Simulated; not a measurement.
# C₄H₉N: a spread of methods and bases

How do the results and run time of C₄H₉N respond when the settings are drawn wide?

Computed with an electronic-structure code, Gaussian basis. Level: the settings change from run to run.

### 1 The molecule

The geometry comes from an earlier relaxation with PBE0-D4 in a triple-zeta def2 set; it is a stationary point, not always the lowest conformer.

SMILES `C1CCNC1`, 14 atoms, charge 0, spin multiplicity 1.

Atoms are counted from 1 here; the program's logs count them from 0.

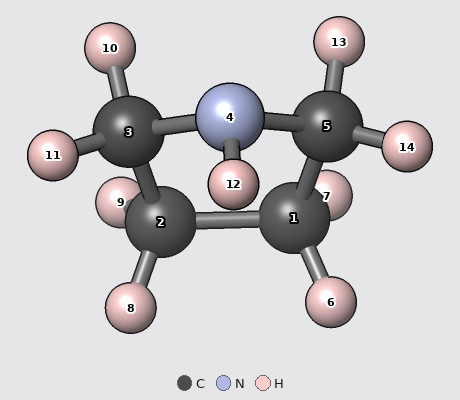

The geometry (carbon dark grey, nitrogen light blue, hydrogen pink); atoms are numbered from 1 in the order of the file.

### 2 PBE0-DH/aug-pcseg-2

This run has density fitting with cc-pVTZ-jkfit.

The input, in.yaml:

```yaml
crystal:
  periodic: [false, false, false]
  atoms:
    - {symbol: C, position_ang: [-0.898441, 0.724674, 0.236837]}
    - {symbol: C, position_ang: [0.028936, -0.070077, 1.177948]}
    - {symbol: C, position_ang: [1.075128, -0.693565, 0.236050]}
    - {symbol: N, position_ang: [0.473504, -0.746104, -1.089938]}
    - {symbol: C, position_ang: [-0.310567, 0.479808, -1.165473]}
    - {symbol: H, position_ang: [-1.922654, 0.349018, 0.295126]}
    - {symbol: H, position_ang: [-0.933539, 1.787548, 0.484472]}
    - {symbol: H, position_ang: [-0.528630, -0.850421, 1.701296]}
    - {symbol: H, position_ang: [0.489859, 0.559973, 1.941400]}
    - {symbol: H, position_ang: [1.961822, -0.052172, 0.183023]}
    - {symbol: H, position_ang: [1.409144, -1.683892, 0.550223]}
    - {symbol: H, position_ang: [-0.153696, -1.541869, -1.135750]}
    - {symbol: H, position_ang: [0.363477, 1.299427, -1.437792]}
    - {symbol: H, position_ang: [-1.067344, 0.408453, -1.948523]}
basis:
  gaussian: {orbitals: aug-pcseg-2, fitting: {mean_field: cc-pVTZ-jkfit}}
hamiltonian: {xc: {name: PBE0-DH}}
output: {forces: true}
```

Launch:

```console
$ dft run in.yaml --threads 4 --pin off --events-out ev --progress --plain --max-ram 10444MiB
```

Output, cut to the lines that bear on the results:

```text
Functional definition: PBE0-DH
  name "PBE0-DH"
  cite "Brémond & Adamo, J. Chem. Phys. 135, 024106 (2011) doi:10.1063/1.3604569"
  cite "Perdew, Burke & Ernzerhof, Phys. Rev. Lett. 77, 3865 (1996) doi:10.1103/PhysRevLett.77.3865"
[...]
665 factors; integrals over basis functions are off by at most 7.8e-1 eV
[...]
mean field -5776.40484629 eV, -212.2789627132 hartree, gradient 5.4e-6 eV, S^2 0.000000; 0 other end points of the search recorded, 0 dependent functions left out
5 core orbitals not correlated: weight in the atoms' cores, before any rotation towards them, 1.000 or more for the frozen orbitals, at most 0.000 for the correlated occupied ones
reference -5776.40487970 eV, -212.2789639411 hartree; 15, 15 occupied and 417, 417 virtual orbitals, 665 factors
second order -29.80522738 eV of doubles, -0.00000000 eV of singles
[...]
Total energy: -5780.13053312 eV, -212.4158791790 hartree
Atom 0 at    -0.898441     0.724674     0.236837 Å, force    -0.028516     0.006105    -0.001356 eV/Å
Atom 1 at     0.028936    -0.070077     1.177948 Å, force    -0.002150    -0.016260     0.027644 eV/Å
Atom 2 at     1.075128    -0.693565     0.236050 Å, force     0.045008     0.007585    -0.001799 eV/Å
Atom 3 at     0.473504    -0.746104    -1.089938 Å, force    -0.170985    -0.040806     0.134188 eV/Å
Atom 4 at    -0.310567     0.479808    -1.165473 Å, force     0.017961     0.031110    -0.032254 eV/Å
Atom 5 at    -1.922654     0.349018     0.295126 Å, force     0.153411     0.048436    -0.012054 eV/Å
Atom 6 at    -0.933539     1.787548     0.484472 Å, force     0.012926    -0.156573    -0.040270 eV/Å
Atom 7 at    -0.528630    -0.850421     1.701296 Å, force     0.081855     0.111101    -0.084487 eV/Å
Atom 8 at     0.489859     0.559973     1.941400 Å, force    -0.063145    -0.090444    -0.118654 eV/Å
Atom 9 at     1.961822    -0.052172     0.183023 Å, force    -0.146791    -0.096594    -0.001007 eV/Å
Atom 10 at     1.409144    -1.683892     0.550223 Å, force    -0.055210     0.147245    -0.048146 eV/Å
Atom 11 at    -0.153696    -1.541869    -1.135750 Å, force     0.141514     0.180033     0.010571 eV/Å
Atom 12 at     0.363477     1.299427    -1.437792 Å, force    -0.097882    -0.137106     0.048160 eV/Å
Atom 13 at    -1.067344     0.408453    -1.948523 Å, force     0.112004     0.006166     0.119465 eV/Å
Dipole moment:    -0.195726    -0.000157     0.193719 e Å
```

Run time: 45 s. Hardware: 4 threads of AMD EPYC 7R43, shared host; peak memory 1.4 GiB.

Largest force 0.229 eV/Å, dipole 1.32 D.

### 3 PBE/def2-SVP

Set apart from the defaults: atoms shaken by 0.15 Å, high accuracy.

The input, in.yaml:

```yaml
crystal:
  periodic: [false, false, false]
  atoms:
    - {symbol: C, position_ang: [-0.616222, 0.492737, 0.218656]}
    - {symbol: C, position_ang: [-0.037409, -0.140092, 1.141725]}
    - {symbol: C, position_ang: [1.039789, -0.602112, 0.316636]}
    - {symbol: N, position_ang: [0.366890, -0.903560, -0.900732]}
    - {symbol: C, position_ang: [-0.141952, 0.625315, -1.192330]}
    - {symbol: H, position_ang: [-1.975649, 0.316588, 0.249039]}
    - {symbol: H, position_ang: [-0.843918, 1.943292, 0.510199]}
    - {symbol: H, position_ang: [-0.512609, -1.046542, 1.611767]}
    - {symbol: H, position_ang: [0.409096, 0.264770, 1.879595]}
    - {symbol: H, position_ang: [2.008778, 0.107044, 0.282690]}
    - {symbol: H, position_ang: [1.231413, -1.976629, 0.563850]}
    - {symbol: H, position_ang: [0.136562, -1.645998, -0.895986]}
    - {symbol: H, position_ang: [0.449670, 1.220152, -1.321393]}
    - {symbol: H, position_ang: [-0.904774, 0.417084, -2.006704]}
basis:
  gaussian: {orbitals: def2-SVP}
hamiltonian: {xc: {name: PBE}}
accuracy: high
```

Same command.

Output:

```text
Functional definition: PBE
  name "PBE"
  cite "Perdew, Burke & Ernzerhof, Phys. Rev. Lett. 77, 3865 (1996) doi:10.1103/PhysRevLett.77.3865"
  parent pbe
  parameter kappa = 0.804
  parameter beta = 0.06672455060314922
  exchange = pbe_x(kappa = kappa, mu = beta*pi^2/3)
  correlation = pbe_c(beta = beta)
2944 factors; integrals over basis functions are off by at most 3.4e-9 eV
mean field evaluation 1: about -5741.3490 eV, gradient 8.7e1 eV
mean field evaluation 2: about -5653.7382 eV, gradient 1.9e2 eV
mean field evaluation 4: about -5758.7438 eV, gradient 2.5e1 eV
mean field evaluation 8: about -5760.1650 eV, gradient 4.6e-1 eV
mean field evaluation 16: about -5760.1609 eV, gradient 1.5e-4 eV
mean field -5760.16091982 eV, -211.6820094261 hartree, gradient 1.6e-8 eV, S^2 0.000000; 0 other end points of the search recorded, 0 dependent functions left out
reference -5760.16092355 eV, -211.6820095630 hartree; 20, 20 occupied and 95, 95 virtual orbitals, 2944 factors
Total energy: -5760.16092355 eV, -211.6820095630 hartree
```

Wall time 3.7 s (4 threads of AMD EPYC 7R43, shared host).

### 4 wB97X/def2-mTZVP

This run has atoms shaken by 0.15 Å, the search for lower states set to off.

The input, in.yaml:

```yaml
crystal:
  periodic: [false, false, false]
  atoms:
    - {symbol: C, position_ang: [-0.850394, 0.607327, -0.131693]}
    - {symbol: C, position_ang: [-0.053958, -0.020758, 1.212071]}
    - {symbol: C, position_ang: [1.233163, -0.965441, 0.386746]}
    - {symbol: N, position_ang: [0.455096, -0.694994, -1.180288]}
    - {symbol: C, position_ang: [-0.103626, 0.593887, -1.146633]}
    - {symbol: H, position_ang: [-1.668388, 0.339765, 0.496724]}
    - {symbol: H, position_ang: [-0.979069, 1.857393, 0.515106]}
    - {symbol: H, position_ang: [-0.816117, -0.785447, 1.457160]}
    - {symbol: H, position_ang: [0.182060, 0.674423, 1.873072]}
    - {symbol: H, position_ang: [1.931522, 0.138274, 0.297908]}
    - {symbol: H, position_ang: [1.271151, -1.472922, 0.289690]}
    - {symbol: H, position_ang: [-0.300650, -1.561785, -0.770241]}
    - {symbol: H, position_ang: [0.638910, 1.121465, -1.497838]}
    - {symbol: H, position_ang: [-1.153143, 0.354876, -2.010614]}
basis:
  gaussian: {orbitals: def2-mTZVP}
hamiltonian: {xc: {name: wB97X}}
scf: {lower_state_search: off}
output: {forces: true}
```

Launched as before.

Output, cut to the lines that bear on the results:

```text
Functional definition: wB97X
  name "wB97X"
  cite "Chai & Head-Gordon, J. Chem. Phys. 128, 084106 (2008) doi:10.1063/1.2834918"
  cite "Becke, J. Chem. Phys. 107, 8554 (1997) doi:10.1063/1.475007"
[...]
  # The coefficients of nought are those of the uniform gas.
[...]
      + exact_x_lr(omega)
[...]
      + integral(e_c_pw_opposite_spin*poly(b97_u_opposite, 1, cos1, cos2, cos3, cos4))
[...]
1182 factors; integrals over basis functions are off by at most 1.1e-3 eV
345 factors; integrals over basis functions are off by at most 6.5e-6 eV
[...]
mean field -5751.47444214 eV, -211.3627872593 hartree, gradient 2.3e-6 eV, S^2 0.000000; 0 other end points of the search recorded, 0 dependent functions left out
[...]
reference -5751.47440821 eV, -211.3627860124 hartree; 20, 20 occupied and 102, 102 virtual orbitals, 1182 factors
Total energy: -5751.47440821 eV, -211.3627860124 hartree
[...]
Atom 6 at    -0.979069     1.857393     0.515106 Å, force     0.432414    -2.503608    -2.380873 eV/Å
Atom 7 at    -0.816117    -0.785447     1.457160 Å, force     0.830013     0.421879     1.277005 eV/Å
Atom 8 at     0.182060     0.674423     1.873072 Å, force     1.576364     2.525280     3.309988 eV/Å
Atom 9 at     1.931522     0.138274     0.297908 Å, force    -0.551090    -4.949397     0.521239 eV/Å
Atom 10 at     1.271151    -1.472922     0.289690 Å, force    12.897516  -145.853454   -25.194920 eV/Å
Atom 11 at    -0.300650    -1.561785    -0.770241 Å, force     1.926274     3.491879    -2.521993 eV/Å
Atom 12 at     0.638910     1.121465    -1.497838 Å, force     3.130356     4.347843    -1.344621 eV/Å
Atom 13 at    -1.153143     0.354876    -2.010614 Å, force     3.458040     1.445282     0.906339 eV/Å
Dipole moment:    -0.179672     0.065412     0.323830 e Å
Checks for a lower state left out: stability, starts, cluster_reference, orbital_swaps, neighbouring_geometries, increment
```

Wall time 4.5 s (4 threads of AMD EPYC 7R43, shared host).

Largest force 158.181 eV/Å, dipole 1.81 D.

### 5 LC-wPBE/def2-SVPD

Options: charge +1, multiplicity 2, atoms shaken by 0.03 Å.

The input, in.yaml:

```yaml
crystal:
  periodic: [false, false, false]
  atoms:
    - {symbol: C, position_ang: [-0.946740, 0.734012, 0.265973]}
    - {symbol: C, position_ang: [0.006652, -0.119543, 1.217197]}
    - {symbol: C, position_ang: [1.032434, -0.707396, 0.233019]}
    - {symbol: N, position_ang: [0.492868, -0.716773, -1.097750]}
    - {symbol: C, position_ang: [-0.308358, 0.462645, -1.161627]}
    - {symbol: H, position_ang: [-1.941004, 0.336289, 0.321401]}
    - {symbol: H, position_ang: [-0.922233, 1.753372, 0.482890]}
    - {symbol: H, position_ang: [-0.523774, -0.915367, 1.725715]}
    - {symbol: H, position_ang: [0.487975, 0.563256, 2.015471]}
    - {symbol: H, position_ang: [1.926333, -0.028389, 0.188210]}
    - {symbol: H, position_ang: [1.448587, -1.700536, 0.501397]}
    - {symbol: H, position_ang: [-0.113387, -1.521526, -1.127435]}
    - {symbol: H, position_ang: [0.343525, 1.277908, -1.453409]}
    - {symbol: H, position_ang: [-1.015526, 0.425669, -2.015073]}
basis:
  gaussian: {orbitals: def2-SVPD}
total_charge: 1
magnetization: {spin_polarized: true, initial_magnetization: 1}
hamiltonian: {xc: {name: LC-wPBE}}
```

Launched as before.

Output, cut to the lines that bear on the results:

```text
Functional definition: LC-wPBE
  name "LC-wPBE"
  cite "Vydrov & Scuseria, J. Chem. Phys. 125, 234109 (2006) doi:10.1063/1.2409292"
  cite "Heyd & Scuseria, J. Chem. Phys. 120, 7274 (2004) doi:10.1063/1.1668634"
  cite "Ernzerhof & Perdew, J. Chem. Phys. 109, 3313 (1998) doi:10.1063/1.476928"
  cite "Perdew, Burke & Ernzerhof, Phys. Rev. Lett. 77, 3865 (1996) doi:10.1103/PhysRevLett.77.3865"
  parent pbe
[...]
1427 factors; their error is unknown
689 factors; integrals over basis functions are off by at most 9.5e-6 eV
[...]
mean field -5768.18365630 eV, -211.9768395536 hartree, gradient 2.7e-5 eV, S^2 0.755045; 0 other end points of the search recorded, 0 dependent functions left out
reference -5768.18365630 eV, -211.9768395539 hartree; 20, 19 occupied and 152, 153 virtual orbitals, 1427 factors
Total energy: -5768.18365630 eV, -211.9768395539 hartree
```

Run time: 7 s. Hardware: 4 threads of AMD EPYC 7R43, shared host.

⟨S²⟩ 0.755.

(Continued in part 2 of 2.)
